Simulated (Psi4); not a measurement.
# UB3LYP/6-31G(d) (Cartesian functions) run of NH (SMILES [NH])

What is the vertical electron affinity of NH at UB3LYP/6-31G* (Cartesian functions)? 

Program for the calculation: Psi4 1.11.

**What is known from experiment.**

Q: What is the bond length?
A: The isotope-independent Born–Oppenheimer equilibrium distance is 103.606721 ± 0.000013 pm, derived from a Dunham analysis of rotational and ro-vibrational data for NH, ¹⁵NH, ND and ¹⁵ND [1].

Q: What are the rotational constants of ¹⁵ND?
A: Millimetre and submillimetre-wave spectroscopy of a discharge in ¹⁵N₂, D₂ and argon, in a cell cooled by liquid nitrogen, gives B₀ = 261083.4809 ± 0.0096 MHz and B₁ = 253597.797 ± 0.024 MHz, with 1σ statistical errors [1]. Zero-point motion places B₀ about 1.4 % below the equilibrium constant, as half the step from B₀ to B₁ shows.

Q: How large is the spin-spin splitting?
A: For ¹⁵ND in v = 0, the same spectra give the electron spin-spin parameter λ₀ = 27544.852 ± 0.022 MHz [1]; the zero-field splitting D is 2λ.

Q: What are the hyperfine constants?
A: In v = 0 of ¹⁵ND, the Fermi contact constants b_F are −26.519 ± 0.020 MHz for ¹⁵N and −10.062 ± 0.021 MHz for D, and the dipolar constants c are 95.154 ± 0.056 MHz and 14.236 ± 0.078 MHz [1]. The deuterium quadrupole coupling eQq is 0.271 ± 0.093 MHz [1], so its 1σ error is about a third of the value.

Q: Where does NH emit?
A: A peak at 336.0 nm in the optical emission of an Ar/H₂/N₂ hollow cathode discharge is attributed, with reference to earlier work, to the A ³Π–X ³Σ⁻ band [2]. It is the position of an emission band, not a vertical excitation energy.

Sources

[1] "The rotational spectrum of $^{15}$ND. Isotopic-independent Dunham-type analysis of the imidogen radical" (2018, arXiv:1811.02370)
[2] "Generation of Ammonia in a Pulsed Hollow Cathode Discharge Operated in an Ar/H2/N2 Gas Mixture Detected by Fourier Transform Infrared" (2024, doi:10.1021/acssuschemeng.4c08054)

The runs below aren't set against these values.

## Step 1: The molecule

NH: 2 atoms, total charge 0, spin state triplet. SMILES: `[NH]`. Geometry: the measured bond length.

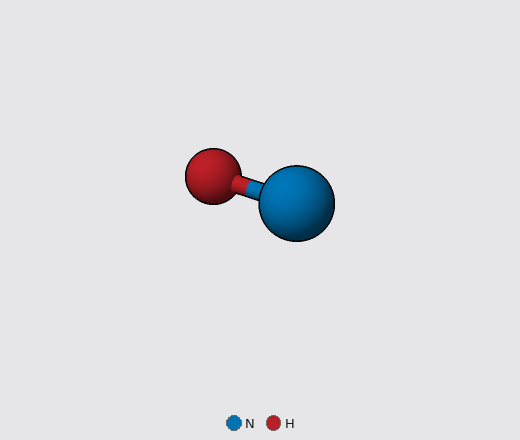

Viewed from a chosen angle; nitrogen blue, hydrogen red.

## Step 2: The energy at UB3LYP/6-31G(d) (Cartesian functions)

The input, hn.inp:

```
memory 1600 mb

molecule molecule1 {
  0 3
  N
  H 1 1.03621
  symmetry c1
  no_reorient
  no_com
}

set globals {
  reference uks
  puream false
  e_convergence 1e-09
  d_convergence 1e-08
  scf_type pk
  dft_radial_points 99
  dft_spherical_points 590
  maxiter 100
}

energy_value, wavefunction = energy("b3lyp/6-31G*", return_wfn=True)
oeprop(wavefunction, "QUADRUPOLE", "LOWDIN_CHARGES", "MULLIKEN_CHARGES", title="B3LYP")
print_variables()
```

Launch:

```sh
$ psi4 -n 1 hn.inp hn.out
```

hn.out:

```text
Psi4 1.11 release

   => Loading Basis Set <=

    Name: 6-31G*
    Role: ORBITAL
    Keyword: BASIS

         ---------------------------------------------------------
                                   SCF
                              UKS Reference
                        1 Threads,   1525 MiB Core
         ---------------------------------------------------------

  ==> Geometry <==

    Molecular point group: c1
    Full point group: C_inf_v

    Geometry (in Angstrom), charge = 0, multiplicity = 3:

       Center              X                  Y                   Z               Mass
    ------------   -----------------  -----------------  -----------------  -----------------
         N            0.000000000000     0.000000000000    -0.069570674887    14.003074004430
         H            0.000000000000     0.000000000000     0.966639325113     1.007825032230

  Running in c1 symmetry.

  Rotational constants: A = ************  B =     16.69933  C =     16.69933 [cm^-1]
  Rotational constants: A = ************  B = 500633.39932  C = 500633.39932 [MHz]
  Nuclear repulsion =    3.574797072687968

  Charge       = 0
  Multiplicity = 3
  Electrons    = 8
  Nalpha       = 5
  Nbeta        = 3

  ==> Algorithm <==

  SCF Algorithm Type is PK.
  DIIS enabled.
  MOM disabled.
  Fractional occupation disabled.
  Guess Type is SAD.
  Energy threshold   = 1.00e-09
  Density threshold  = 1.00e-08
  Integral threshold = 1.00e-12

  ==> Primary Basis <==

  Basis Set: 6-31G*
    Blend: 6-31G*
    Number of shells: 8
    Number of basis functions: 17
    Number of Cartesian functions: 17
    Spherical Harmonics?: false
    Max angular momentum: 2

  ==> DFT Potential <==

   => LibXC <=

    Version 7.1.2

   => Composite Functional: B3LYP <=

    B3LYP Hyb-GGA Exchange-Correlation Functional

    Deriv               =              1
    GGA                 =           TRUE
    Meta                =          FALSE

    Exchange Hybrid     =           TRUE
    MP2 Hybrid          =          FALSE

   => Exchange Functionals <=

    0.0800   Slater exchange
    0.7200         Becke 88

   => Exact (HF) Exchange <=

    0.2000               HF

   => Correlation Functionals <=

    0.1900   Vosko, Wilk & Nusair (VWN5_RPA)
    0.8100   Lee, Yang & Parr

   => LibXC Density Thresholds  <==

    XC_HYB_GGA_XC_B3LYP:  1.00E-15

   => Molecular Quadrature <=

    Radial Scheme          =       TREUTLER
    Pruning Scheme         =           NONE
    Nuclear Scheme         =       TREUTLER

    Blocking Scheme        =         OCTREE
    BS radius alpha        =              1
    Pruning alpha          =              1
    Radial Points          =             99
    Spherical Points       =            590
    Total Points           =         111923
    Total Blocks           =            899
    Max Points             =            256
    Max Functions          =             17
    Weights Tolerance      =       1.00E-15

  ==> Integral Setup <==

  Using in-core PK algorithm.
   Calculation information:
      Number of atoms:                   2
      Number of AO shells:               8
      Number of primitives:             19
      Number of atomic orbitals:        17
      Number of basis functions:        17

      Integral cutoff                 1.00e-12
      Number of threads:                 1

  Performing in-core PK
  Using 23562 doubles for integral storage.
  We computed 666 shell quartets total.
  Whereas there are 666 unique shell quartets.

  ==> DiskJK: Disk-Based J/K Matrices <==

    J tasked:                  Yes
    K tasked:                  Yes
    wK tasked:                  No
    Memory [MiB]:             1088
    Schwarz Cutoff:          1E-12

  Cached 100.0% of DFT collocation blocks in 0.054 [GiB].

  Minimum eigenvalue in the overlap matrix is 4.2030171139E-02.
  Reciprocal condition number of the overlap matrix is 1.0377094368E-02.
    Using symmetric orthogonalization.

  ==> Pre-Iterations <==

  SCF Guess: Superposition of Atomic Densities via on-the-fly atomic UHF (no occupation information).

   -------------------------
    Irrep   Nso     Nmo
   -------------------------
     A         17      17
   -------------------------
    Total      17      17
   -------------------------

  ==> Iterations <==

                        Total Energy        Delta E     RMS |[F,P]|

   @UKS iter SAD:   -54.72966285696345   -5.47297e+01   0.00000e+00
   @UKS iter   1:   -55.19015227507852   -4.60489e-01   1.39059e-02 ADIIS/DIIS
   @UKS iter   2:   -55.19671499560655   -6.56272e-03   1.25920e-02 ADIIS/DIIS
   @UKS iter   3:   -55.21925605289156   -2.25411e-02   6.24409e-04 ADIIS/DIIS
   @UKS iter   4:   -55.21934156676556   -8.55139e-05   1.17792e-04 ADIIS/DIIS
   @UKS iter   5:   -55.21934555658172   -3.98982e-06   3.43640e-05 DIIS
   @UKS iter   6:   -55.21934604234797   -4.85766e-07   6.25693e-06 DIIS
   @UKS iter   7:   -55.21934606261274   -2.02648e-08   9.46798e-07 DIIS
   @UKS iter   8:   -55.21934606294759   -3.34843e-10   4.44738e-08 DIIS
   @UKS iter   9:   -55.21934606294857   -9.87654e-13   3.17402e-09 DIIS
  Energy and wave function converged.

  ==> Post-Iterations <==

   Electrons on quadrature grid:
      Nalpha   =    5.0000000009 ; deviation = 8.626e-10
      Nbeta    =    3.0000000007 ; deviation = 7.206e-10
      Ntotal   =    8.0000000016 ; deviation = 1.583e-09

   @Spin Contamination Metric:   4.926310581E-03
   @S^2 Expected:                2.000000000E+00
   @S^2 Observed:                2.004926311E+00
   @S   Expected:                1.000000000E+00
   @S   Observed:                1.000000000E+00

    Orbital Energies [Eh]
    ---------------------

    Alpha Occupied:

       1A    -14.406903     2A     -0.842112     3A     -0.399488
       4A     -0.330174     5A     -0.330174

    Alpha Virtual:

       6A      0.092228     7A      0.638985     8A      0.638985
       9A      0.690503    10A      0.736687    11A      0.903475
      12A      1.650883    13A      1.650883    14A      1.655472
      15A      1.655472    16A      2.220859    17A      3.342917

    Beta Occupied:

       1A    -14.369268     2A     -0.731451     3A     -0.353513

    Beta Virtual:

       4A     -0.095221     5A     -0.095221     6A      0.109260
       7A      0.723836     8A      0.738616     9A      0.738616
      10A      0.753698    11A      0.948702    12A      1.728109
      13A      1.728109    14A      1.798636    15A      1.798636
      16A      2.274478    17A      3.424385

    Final Occupation by Irrep:
              A
    DOCC [     3 ]
    SOCC [     2 ]
    NA   [     5 ]
    NB   [     3 ]

  @UKS Final Energy:   -55.21934606294857

   => Energetics <=

    Nuclear Repulsion Energy =              3.5747970726879683
    One-Electron Energy =                 -81.6485374982256928
    Two-Electron Energy =                  28.6576473286553295
    DFT Exchange-Correlation Energy =      -5.8032529660661893
    Empirical Dispersion Energy =           0.0000000000000000
    VV10 Nonlocal Energy =                  0.0000000000000000
    Total Energy =                        -55.2193460629485813

  UHF NO Occupations:
  HONO-2 :    3  A 1.9980330
  HONO-1 :    4  A 1.0000000
  HONO-0 :    5  A 1.0000000
  LUNO+0 :    6  A 0.0019670
  LUNO+1 :    7  A 0.0004974
  LUNO+2 :    8  A 0.0000008
  LUNO+3 :    9  A 0.0000000

Computation Completed

Properties will be evaluated at   0.000000,   0.000000,   0.000000 [a0]

Properties computed using the SCF density matrix

 Multipole Moments:

 ------------------------------------------------------------------------------------
     Multipole            Electronic (a.u.)      Nuclear  (a.u.)        Total (a.u.)
 ------------------------------------------------------------------------------------

 L = 1.  Multiply by 2.5417464519 to convert [e a0] to [Debye]
 Dipole X            :         -0.0000000            0.0000000           -0.0000000
 Dipole Y            :         -0.0000000            0.0000000           -0.0000000
 Dipole Z            :         -0.2768127            0.9063969            0.6295842
 Magnitude           :                                                    0.6295842

 ------------------------------------------------------------------------------------

	total time  =          5 seconds =       0.08 minutes

Properties will be evaluated at   0.000000,   0.000000,   0.000000 [a0]

Properties computed using the B3LYP density matrix

 Multipole Moments:

 ------------------------------------------------------------------------------------
     Multipole            Electronic (a.u.)      Nuclear  (a.u.)        Total (a.u.)
 ------------------------------------------------------------------------------------

 L = 1.  Multiply by 2.5417464519 to convert [e a0] to [Debye]
 Dipole X            :         -0.0000000            0.0000000           -0.0000000
 Dipole Y            :         -0.0000000            0.0000000           -0.0000000
 Dipole Z            :         -0.2768127            0.9063969            0.6295842
 Magnitude           :                                                    0.6295842

 L = 2.  Multiply by 1.3450342976 to convert [e a0^2] to [Debye ang]
 Quadrupole XX       :         -4.5737531            0.0000000           -4.5737531
 Quadrupole XY       :          0.0000000            0.0000000            0.0000000
 Quadrupole XZ       :          0.0000000            0.0000000            0.0000000
 Quadrupole YY       :         -4.5737531            0.0000000           -4.5737531
 Quadrupole YZ       :          0.0000000            0.0000000            0.0000000
 Quadrupole ZZ       :         -7.6231487            3.4577626           -4.1653861
 Traceless XX        :          1.0164652           -1.1525875           -0.1361223
 Traceless YY        :          1.0164652           -1.1525875           -0.1361223
 Traceless ZZ        :         -2.0329304            2.3051750            0.2722447

 ------------------------------------------------------------------------------------
  Mulliken Charges: (a.u.)
   Center  Symbol    Alpha    Beta     Spin     Total
       1     N     4.68062  2.61356  2.06707 -0.29418
       2     H     0.31938  0.38644 -0.06707  0.29418

   Total alpha =  5.00000, Total beta =  3.00000, Total charge = -0.00000

  Lowdin Charges: (a.u.)
   Center  Symbol    Alpha    Beta     Spin     Total
       1     N     4.64042  2.59649  2.04392 -0.23691
       2     H     0.35958  0.40351 -0.04392  0.23691

  Total alpha =  5.00000, Total beta =  3.00000, Total charge = -0.00000

  Variable Map:
  ----------------------------------------------------------------------------
  "CURRENT ENERGY"              =>     -55.219346062949
  "CURRENT REFERENCE ENERGY"    =>     -55.219346062949
  "DD SOLVATION ENERGY"         =>       0.000000000000
  "DFT FUNCTIONAL TOTAL ENERGY" =>     -55.219346062949
  "DFT TOTAL ENERGY"            =>     -55.219346062949
  "DFT VV10 ENERGY"             =>       0.000000000000
  "DFT XC ENERGY"               =>      -5.803252966066
  "GRID ELECTRONS ALPHA"        =>       5.000000000863
  "GRID ELECTRONS BETA"         =>       3.000000000721
  "GRID ELECTRONS TOTAL"        =>       8.000000001583
  "NUCLEAR REPULSION ENERGY"    =>       3.574797072688
  "ONE-ELECTRON ENERGY"         =>     -81.648537498226
  "PCM POLARIZATION ENERGY"     =>       0.000000000000
  "PE ENERGY"                   =>       0.000000000000
  "SCF ITERATION ENERGY"        =>     -55.219346062949
  "SCF ITERATIONS"              =>       9.000000000000
  "SCF TOTAL ENERGY"            =>     -55.219346062949
  "TWO-ELECTRON ENERGY"         =>      28.657647328655
  "XC GRID RADIAL POINTS"       =>      99.000000000000
  "XC GRID SPHERICAL POINTS"    =>     590.000000000000
  "XC GRID TOTAL POINTS"        =>  111923.000000000000

  Array Variable Map:
  ----------------------------------------------------------------------------
  "B3LYP DIPOLE"                =>      -0.000000000000 ... 0.629584235220 1 by 3
  "B3LYP QUADRUPOLE"            =>      -4.573753064734 ... -4.165386089556 1 by 6
  "CURRENT DIPOLE"              =>      -0.000000000000 ... 0.629584235220 1 by 3
  "SCF DIPOLE"                  =>      -0.000000000000 ... 0.629584235220 1 by 3
  "SCF TOTAL ENERGIES"          =>     -54.729662856963 ... -55.219346062949 1 by 10

    Psi4 run time: 0:00:05.62
```

It took 7.2 s on 1 thread of Intel Xeon Platinum 8259CL at 2.50GHz (Skylake/Cascade Lake), shared host; peak memory 0.26 GiB.

(Part 1 of 2 ends here.)
